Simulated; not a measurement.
# The crystal structure of K₂S₂O₇

K₂S₂O₇, monoclinic, space group C2/c (No. 15); a = 12.518 Å, b = 7.336 Å, c = 7.288 Å and β = 91.2°. The picture shows the structure after relaxing cell and atoms with PBEsol.

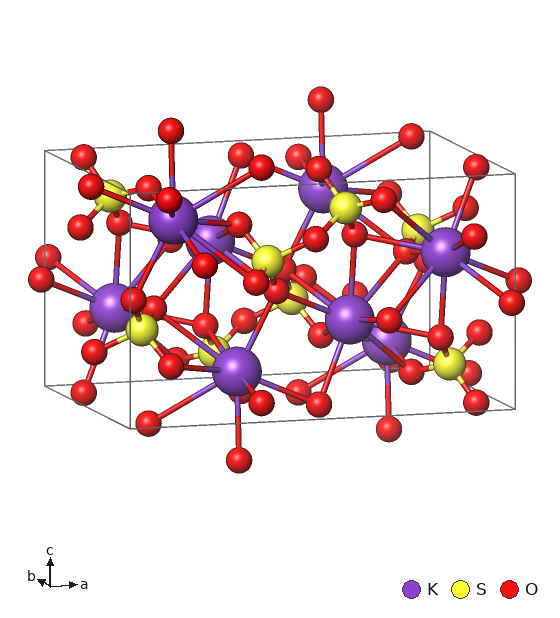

The frame is the conventional cell. Atoms beyond the cell are drawn where they complete the neighbours of those inside.

Each K has nine O neighbours, six at 2.71–2.81 Å and three at 3.13–3.21 Å. Each S has four O neighbours, three at 1.45–1.46 Å and one at 1.66 Å, at the corners of a distorted tetrahedron. The SO₄ tetrahedra share corners with one another. Taken together, the bonds run through the whole crystal in three dimensions.

The conventional cell holds 4 formula units in 669.1 Å³, which makes a density of 2.52 g/cm³.

Measured cost: 83 s on 4 threads of Arm Neoverse V1, shared host (cell relaxation, PBEsol, K2S2O7, 22 atoms, k-mesh 3×3×3, cutoff 420 eV).
